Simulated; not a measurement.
# Ga2O3: levels of theory

Aim: for Ga2O3, compare levels of theory.

Computed with an electronic-structure code (DFT LDA, scalar-relativistic, plane waves, PAW, and further levels as typed in the inputs, unless a step's input says otherwise).

### 1 Starting point

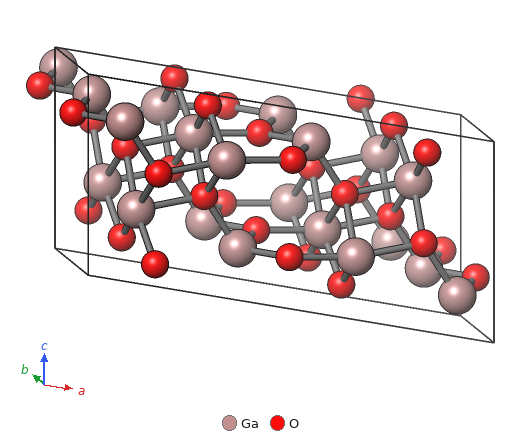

Start, viewed slightly off an axis; gallium pink, oxygen red. 1×2×1 cells are drawn. The cell drawn here is the conventional one.

Structure file:

```cif
data_structure
_symmetry_space_group_name_H-M 'P 1'
_symmetry_Int_Tables_number 1
_cell_length_a 6.2930
_cell_length_b 6.2930
_cell_length_c 5.7981
_cell_angle_alpha 103.414
_cell_angle_beta 103.414
_cell_angle_gamma 27.928
_cell_volume 104.42
loop_
_atom_site_label
_atom_site_type_symbol
_atom_site_fract_x
_atom_site_fract_y
_atom_site_fract_z
_atom_site_occupancy
Ga1 Ga 0.09050 0.09050 0.79460 1
Ga2 Ga 0.90950 0.90950 0.20540 1
Ga3 Ga 0.65866 0.65866 0.31402 1
Ga4 Ga 0.34134 0.34134 0.68598 1
O1 O 0.16450 0.16450 0.10980 1
O2 O 0.83550 0.83550 0.89020 1
O3 O 0.17330 0.17330 0.56320 1
O4 O 0.82670 0.82670 0.43680 1
O5 O 0.49590 0.49590 0.25660 1
O6 O 0.50410 0.50410 0.74340 1
```

The structure rests on an entry of the Crystallography Open Database; cell or positions may have been set otherwise for this series.

### 2 Relaxing cell and atoms: Ga2O3, no spin

input.yaml

```yaml
crystal:
  lattice:
    - [6.107, -1.51855, 0.0]
    - [6.107, 1.51855, 0.0]
    - [-1.3859888959, 0.0, 5.630008738]
  atoms:
    - { symbol: Ga, position: [0.0905, 0.0905, 0.7946] }
    - { symbol: Ga, position: [0.9095, 0.9095, 0.2054] }
    - { symbol: Ga, position: [0.65866, 0.65866, 0.31402] }
    - { symbol: Ga, position: [0.34134, 0.34134, 0.68598] }
    - { symbol: O, position: [0.1645, 0.1645, 0.1098] }
    - { symbol: O, position: [0.8355, 0.8355, 0.8902] }
    - { symbol: O, position: [0.1733, 0.1733, 0.5632] }
    - { symbol: O, position: [0.8267, 0.8267, 0.4368] }
    - { symbol: O, position: [0.4959, 0.4959, 0.2566] }
    - { symbol: O, position: [0.5041, 0.5041, 0.7434] }
scf:
  occupations: { method: fixed }
output:
  forces: true
  stress: true
  eigenvalues: true
  write_density: true
  write_potential: true
  elf: true
  volumetric_format: npy
kpoints:
  mp_grid: { grid: [6, 6, 5] }
hamiltonian:
  xc: lda
relax:
  f_tol: 0.003
  max_steps: 80
  cell: { stress_tol: 0.03 }
```

Run with:

```bash
$ dft run input.yaml --threads 4 --pin off --max-ram 16384MiB --backend cpu --events-out ev --progress --plain --runs-dir out
```

What it wrote:

```text
Warning: RAYON_NUM_THREADS=4 ignored (pool sized by the plan → 4); use --threads N
basis.fft_grid_basis auto: the FFT boxes are laid along the combinations [[1, -1, 0], [0, 1, 0], [0, 0, 1]] of the cell's own vectors, 3.037, 6.293 and 5.798 Å long. The dense box has 24×45×40 points. Along the cell's own vectors, as sized, it would have 45×45×40, 1.88 times as many. Of the 4 symmetry operations that the crystal satisfies within crystal.symmetry.tolerance (time reversal apart; of a slab, those that keep its plane) the dense box along the cell's own vectors carries 4, and the one as laid loses 2 of those. basis.fft_grid_basis: typed keeps the cell's own vectors: state it where this run's energies or levels are differenced outside the engine with another run's, or held beside a run that keeps those vectors. Those combinations have planes normal to reciprocal vector 3, as the cell's own vectors have. Each planar average written beside output.write_density, output.write_potential has a row for each plane of the box: 40. The volumetric files lie along those combinations, not along the cell's own vectors: a cube or XSF file states them, and fields.json those of NumPy files.
Engine: dft, x86_64-unknown-linux-gnu
Pseudopotentials: kind: paw
Pseudopotential: Ga, paw, valence charge 13, recommended cutoff 420 eV (normal), Ga.paw
Pseudopotential: O, paw, valence charge 6, recommended cutoff 420 eV (normal), O.paw
Functional definition: SPW92
  exchange = slater_x
  correlation = pw_c
Crystal: 10 atoms, lattice volume = 104.423 Å³
Basis set: ecut = 420 eV, 2037 PW (Γ), FFT grids on a1−a2, a2, a3
Bands: 54, of which v1, the nominal top of the filled ones, is band 44 counted from 1 (43 counted from 0)
Symmetry: 4 space group operations
Space group: C2/m (ITA 12), of the structure as read, at distance tolerance 4.7e-5 Å
k-points: 55 of 180
Non-local potential: Ga, projectors of the file, l = 0: 2, l = 1: 2, l = 2: 3, l = 3: 1
Non-local potential: O, projectors of the file, l = 0: 2, l = 1: 2, l = 2: 1
PAW form: soft (Blöchl's): semilocal exchange-correlation on the pseudo side does not see the compensation charge
PAW frozen core: Ga, regenerated for the run's functional, and the local potential with it (the file was generated under x = pbe(κ = 0.804, μ = 0.2195149727645171), c = pbe(β = 0.06672455060314922))
PAW frozen core: O, regenerated for the run's functional, and the local potential with it (the file was generated under x = pbe(κ = 0.804, μ = 0.2195149727645171), c = pbe(β = 0.06672455060314922))
PAW one-centre angular grid: Ga, 590 points (default); XC on 64 Gauss nodes
PAW one-centre angular grid: O, 110 points (default); XC on 64 Gauss nodes
Initial density: superposition of atomic densities (neutral atoms: chi_scale 0, normalization atom), corrected by the library's trained network
Initial wavefunctions: pseudopotential atomic-orbital guess
Functional: x = slater, c = lda
SCF iter   1: F=—  HF=-18163.969225 eV  |F-HF|=—  |Δ(HF+E_count)|=         —  Δρ=1.91e-2  dr2=3.17e-1  ethr=1.77e-3  ⟨swp⟩=4.9  Hψ=9409  notcnv=0  defer=438
preconditioner: auto → Resta (q_TF=auto, 2.652 Å⁻¹)  ε∞=4.8  [insulator: Δε(μ)=2.165 eV  Ē_g=17.599 eV  n_scr=34 (ndim 8)  ℏωp=34.1 eV  f_vac=0.014  ε∞_Penn≈4.8]
SCF iter   2: F=—  HF=-18163.877560 eV  |F-HF|=—  |Δ(HF+E_count)|=   9.17e-2  Δρ=4.14e-3  dr2=7.49e-3  ethr=3.60e-4  ⟨swp⟩=2.0  Hψ=4289  notcnv=0  defer=440
SCF iter   3: F=—  HF=-18163.875648 eV  |F-HF|=—  |Δ(HF+E_count)|=   1.91e-3  Δρ=2.02e-3  dr2=2.28e-3  ethr=8.51e-6  ⟨swp⟩=2.4  Hψ=4192  notcnv=0  defer=440
SCF iter   4: F=—  HF=-18163.875090 eV  |F-HF|=—  |Δ(HF+E_count)|=   5.58e-4  Δρ=5.40e-4  dr2=2.07e-4  ethr=2.59e-6  ⟨swp⟩=2.5  Hψ=4751  notcnv=0  defer=440
SCF iter   5: F=—  HF=-18163.874965 eV  |F-HF|=—  |Δ(HF+E_count)|=   1.25e-4  Δρ=1.43e-4  dr2=1.50e-5  ethr=2.36e-7  ⟨swp⟩=2.0  Hψ=4955  notcnv=0  defer=236
SCF iter   6: F=—  HF=-18163.874969 eV  |F-HF|=—  |Δ(HF+E_count)|=   3.77e-6  Δρ=2.41e-5  dr2=4.93e-7  ethr=1.70e-8  ⟨swp⟩=2.7  Hψ=5187  notcnv=0  defer=226
SCF iter   7: F=—  HF=-18163.874969 eV  |F-HF|=—  |Δ(HF+E_count)|=   7.25e-9  Δρ=1.23e-5  dr2=1.31e-7  ethr=1.14e-10  ⟨swp⟩=14.8  Hψ=22245  notcnv=0
SCF iter   8: F=-18163.874969 eV  HF=-18163.874969 eV  |F-HF|=4.90e-9  |Δ(HF+E_count)|=   4.06e-8  Δρ=3.86e-6  dr2=1.16e-8  ethr=1.14e-10  ⟨swp⟩=8.0  Hψ=17767  notcnv=0
SCF 1 converged in 8 iterations: F = -18163.874969 eV  dr2 = 1.16e-8
relax step   1: F+E_penalty+E_count = -18163.87496864 eV  Δ(F+E_penalty+E_count) = +0.000e0 eV  max|allowed force component| = 7.394e-2 eV/Å  Δτ_max = 0.0000 Å  P = -4.051 GPa  Ω = 104.423 Å³  (8 SCF iters, dr2 threshold 1.00e-7 eV, accepted)
[... from here on, the SCF cycles and remarks between the steps are left out ...]
relax step   2: F+E_penalty+E_count = -18163.90599543 eV  Δ(F+E_penalty+E_count) = -3.103e-2 eV  max|allowed force component| = 5.659e-2 eV/Å  Δτ_max = 0.0119 Å  P = -1.602 GPa  Ω = 103.098 Å³  energy of the carried Pulay correction = +8.468e-3 eV  (6 SCF iters, dr2 threshold 1.00e-6 eV, accepted)
relax step   3: F+E_penalty+E_count = -18163.91534716 eV  Δ(F+E_penalty+E_count) = -9.352e-3 eV  max|allowed force component| = 2.175e-2 eV/Å  Δτ_max = 0.0038 Å  P = +0.045 GPa  Ω = 102.294 Å³  energy of the carried Pulay correction = +1.366e-2 eV  (5 SCF iters, dr2 threshold 1.00e-6 eV, accepted)
relax step   4: F+E_penalty+E_count = -18163.91531361 eV  Δ(F+E_penalty+E_count) = +3.356e-5 eV  max|allowed force component| = 1.611e-2 eV/Å  Δτ_max = 0.0015 Å  P = +0.022 GPa  Ω = 102.313 Å³  energy of the carried Pulay correction = +1.353e-2 eV  (5 SCF iters, dr2 threshold 3.88e-8 eV, accepted)
relax step   5: F+E_penalty+E_count = -18163.91536948 eV  Δ(F+E_penalty+E_count) = -5.587e-5 eV  max|allowed force component| = 1.294e-2 eV/Å  Δτ_max = 0.0044 Å  P = -0.007 GPa  Ω = 102.311 Å³  energy of the carried Pulay correction = +1.355e-2 eV  (6 SCF iters, dr2 threshold 1.62e-8 eV, accepted)
relax step   6: F+E_penalty+E_count = -18163.91536004 eV  Δ(F+E_penalty+E_count) = +9.430e-6 eV  max|allowed force component| = 1.126e-3 eV/Å  Δτ_max = 0.0012 Å  P = +0.002 GPa  Ω = 102.317 Å³  energy of the carried Pulay correction = +1.351e-2 eV  (5 SCF iters, dr2 threshold 1.05e-8 eV, accepted)
relax step   7: F+E_penalty+E_count = -18163.90291929 eV  Δ(F+E_penalty+E_count) = +1.244e-2 eV  max|allowed force component| = 9.396e-4 eV/Å  Δτ_max = 0.0000 Å  P = -0.188 GPa  Ω = 102.317 Å³  stress off target by 2.00e-1 GPa  SCF on the basis re-selected at this cell (its energy is not comparable with the rows above)  (7 SCF iters)
relax step   8: F+E_penalty+E_count = -18163.90359794 eV  Δ(F+E_penalty+E_count) = -6.787e-4 eV  max|allowed force component| = 2.286e-4 eV/Å  Δτ_max = 0.0013 Å  P = -0.008 GPa  Ω = 102.220 Å³  energy of the carried Pulay correction = +6.193e-4 eV  (4 SCF iters, dr2 threshold 9.96e-8 eV, accepted)
relax step   9: F+E_penalty+E_count = -18163.90295515 eV  Δ(F+E_penalty+E_count) = +6.428e-4 eV  max|allowed force component| = 3.234e-4 eV/Å  Δτ_max = 0.0000 Å  P = -0.013 GPa  Ω = 102.220 Å³  stress off target by 1.73e-2 GPa  SCF on the basis re-selected at this cell (its energy is not comparable with the rows above)  (6 SCF iters)
basis re-selected at this cell: Δ(F+E_penalty+E_count) = +6.428e-4 eV, ΔP = -0.005 GPa vs the last step (what re-selecting the basis moved, of the pressure what is left beyond the Pulay correction that the steps carried, after the strain that the cell walked since its last selection, with what the two solves' SCF thresholds leave and, on support functions, any second-order correction that the steps lacked; it is no measure of the basis error at this ecutwfc). This SCF's stress stands 1.73e-2 GPa from its target on what of the cell is left free (relax.cell.stress_tol is 3.00e-2 GPa) and its largest allowed force component is 3.23e-4 eV/Å (relax.f_tol is 3.00e-3 eV/Å): within both
SCF converged after 6 iterations
Free energy (F): -18163.902955 eV
Harris-Foulkes:  -18163.902955 eV  (|F-HF|=0.00e0)
Internal energy: -18163.902955 eV  (E = F + TS)
E sigma→0 (E₀):  -18163.902955 eV
Fermi energy:    8.130980 eV
--- Per-component energies (eV) ---
  E_band       = -100.574465
  E_kinetic    = 1518.116744
  E_local      = -9009.997858  (includes V_loc(G=0)·N_el)
  E_nonlocal   = 2040.474476
  E_hartree    = 4039.578102
  E_xc         = -705.097808
  E_vxc        = -788.625273  (∫ρ·V_xc dr)
  E_paw        = -8572.146458  (= ΣΔE_a)
  E_vpaw       = -1939.713239  (= ΣTr[D̂ρ^β])
  E_aug_tail   = 0.014608  (compensation charges beyond the density's cutoff)
  E_ewald      = -7482.340210
  E_core_change = 7.495449  (= ΣΔE_core)
  E_smearing   = -0.000000  (= −TS)
  E_closure    = -0.000000  (closes the sum)
  Σ components = -18163.902955   (vs F -18163.902955, Δ=0.00e0)
--- Forces (eV/Å), atoms counted from 1 ---
  atom   1  Ga     0.00032335     0.00000000     0.00020813
  atom   2  Ga    -0.00032335     0.00000000    -0.00020813
  atom   3  Ga     0.00004572     0.00000000    -0.00008160
  atom   4  Ga    -0.00004572     0.00000000     0.00008160
  atom   5  O      0.00018588     0.00000000    -0.00013440
  atom   6  O     -0.00018588     0.00000000     0.00013440
  atom   7  O     -0.00019680     0.00000000    -0.00001478
  atom   8  O      0.00019680     0.00000000     0.00001478
  atom   9  O      0.00005629     0.00000000    -0.00012060
  atom  10  O     -0.00005629     0.00000000     0.00012060
  max |Σ_I F_I| component: 6.78e-21 eV/Å
--- Stress (GPa, compression-positive) ---
       -0.011718       0.000000       0.000136
        0.000000      -0.008802       0.000000
        0.000136       0.000000      -0.017337
  P = ⅓ Tr σ = -0.0126 GPa (-0.126 kbar)
--- Band table (eV; the first three rows and the last of 55) ---
  k-point 0: bands = ["-10.7635", "-9.4832", "-9.4694", "-9.3671", "-8.8378", "-8.8377", "-4.8925", "-4.8546", "-4.8486", "-4.8031", "-4.6586", "-4.6439", "-4.6432", "-4.6282", "-4.5745", "-4.4375", "-4.4259", "-4.4246", "-4.3780", "-4.3598", "-4.3384", "-4.3378", "-4.2763", "-4.1804", "-4.0072", "-3.9702", "0.9221", "2.0306", "3.2959", "3.8068", "4.4811", "5.3973", "5.4518", "5.8514", "6.0959", "6.2123", "6.4311", "6.5102", "7.1634", "7.4528", "7.4583", "7.6380", "7.8499", "8.1310", "10.6475", "13.8364", "14.7954", "14.9573", "15.8674", "16.8831", "17.5374", "17.5375", "19.2858", "20.4289"]
[... 3 lines left out ...]
--- Relaxed structure (7 steps of the walk, 7 accepted, 2 SCFs on fresh bases) ---
  F+E_penalty+E_count = -18163.90295515 eV   max|allowed force component| = 3.234e-4 eV/Å   (the final SCF, on the basis selected at the relaxed cell)
  cell:  # Å, volume = 102.2204 Å³
    - [6.067101705814232, -1.5079581964630528, 0.005533820927903761]
    - [6.067101705814232, 1.5079581964630528, 0.0055338209279037695]
    - [-1.3718323455667019, 1.4920763620707142e-17, 5.5852106410118]
  atoms:
    - { symbol: Ga, position: [0.09069542826817795, 0.09069542826817795, 0.79505967332483] }
    - { symbol: Ga, position: [0.9093045717318217, 0.9093045717318217, 0.20494032667517006] }
    - { symbol: Ga, position: [0.6588879442392991, 0.6588879442392991, 0.31429901242581687] }
    - { symbol: Ga, position: [0.34111205576070086, 0.34111205576070086, 0.6857009875741831] }
    - { symbol: O, position: [0.1656879589200012, 0.1656879589200012, 0.10935440067083876] }
    - { symbol: O, position: [0.8343120410799988, 0.8343120410799988, 0.8906455993291612] }
    - { symbol: O, position: [0.173077359347996, 0.173077359347996, 0.5621954099104793] }
    - { symbol: O, position: [0.8269226406520039, 0.8269226406520039, 0.4378045900895208] }
    - { symbol: O, position: [0.49642375086030366, 0.49642375086030366, 0.2557911668458199] }
    - { symbol: O, position: [0.5035762491396963, 0.5035762491396963, 0.7442088331541801] }
```

Wall time 21 s (4 threads of Intel Xeon 6975P-C (Granite Rapids), shared host); peak memory 0.66 GiB.

Step by step:

| step | E - E(step 1) (eV/cell) | largest force component (eV/Å) | pressure (GPa) | volume (Å³) |
| --- | --- | --- | --- | --- |
| 1 | 0.0000 | 0.0739 | -4.05 | 104.42 |
| 2 | -0.0310 | 0.0566 | -1.60 | 103.10 |
| 3 | -0.0404 | 0.0217 | 0.05 | 102.29 |
| 4 | -0.0403 | 0.0161 | 0.02 | 102.31 |
| 5 | -0.0404 | 0.0129 | -0.01 | 102.31 |
| 6 | -0.0404 | 0.0011 | 0.00 | 102.32 |
| 7 | -0.0279 | 0.0009 | -0.19 | 102.32 |
| 8 | -0.0286 | 0.0002 | -0.01 | 102.22 |
| 9 | -0.0280 | 0.0003 | -0.01 | 102.22 |

Step 1 is the start. Steps 7, 9 each repeat the geometry before them on a plane-wave basis chosen anew, so the energy can jump there without any move.

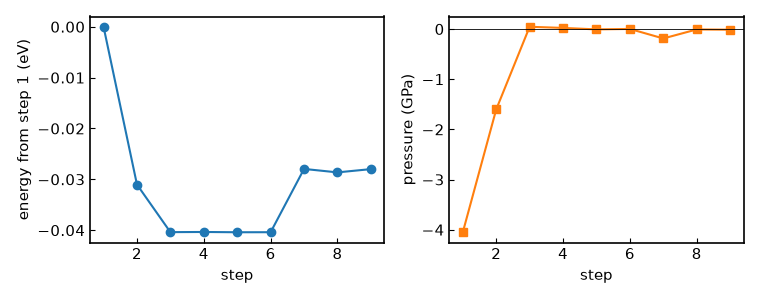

Energy and pressure along the relaxation.

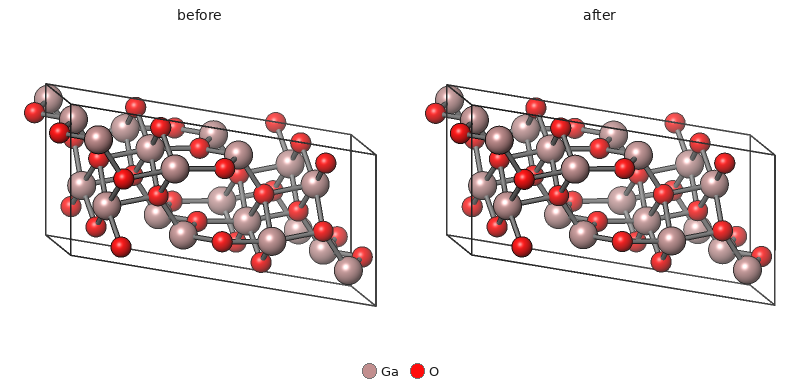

Before and after, at one scale. The change is too small to see at this scale.

Lengths and angles in the start's conventional setting:

|  | before | after | change |
| --- | --- | --- | --- |
| a (Å) | 12.214 | 12.134 | -0.7 % |
| b (Å) | 3.037 | 3.016 | -0.7 % |
| c (Å) | 5.798 | 5.751 | -0.8 % |
| β (°) | 103.83 | 103.75 | -0.1 % |
| volume (Å³/atom) | 10.44 | 10.22 | -2.1 % |
| shortest distance (Å) | 1.832 | 1.820 | -0.7 % |
| space group (0.01 Å) | C2/m | C2/m | same |

The run keeps the 4 symmetry operations of the start, so it could not have lowered the symmetry.

Axes a, b and c in the maps are those of this run's conventional cell (a, b, c = 12.134, 3.016, 5.751 Å).

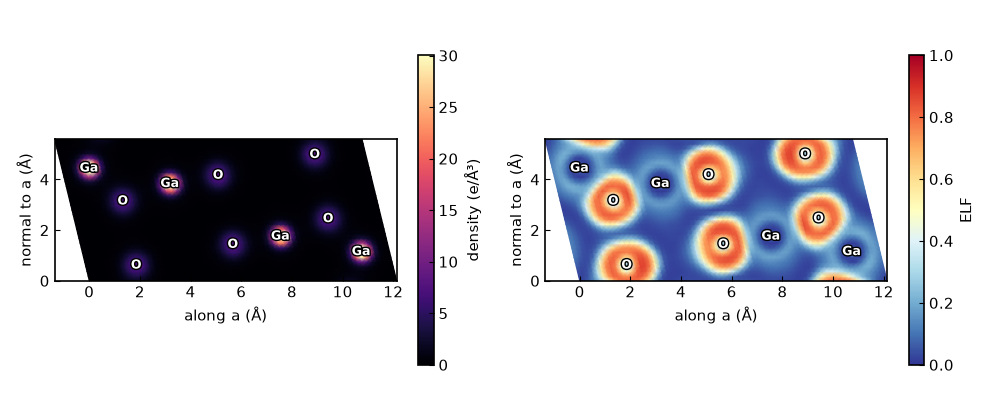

Density (left) and ELF (right) in a lattice plane of the grid's cell (edges 12.13 and 5.75 Å, at 0.000 of the third edge), which holds Ga and O. Only atoms in the plane are labelled; the density scale stops at 30.03 e/Å³. Both are smooth fields of the valence electrons: close to the nuclei they are not physical.

Outside the cores ELF peaks at 0.87 beside O, off the lines to its neighbours, 0.5 Å from O; 0.85 in the shell around O, 0.6 Å from O; 0.85 on the O–Ga line, 0.7 Å from O.

(Part 1 of 4 ends here.)
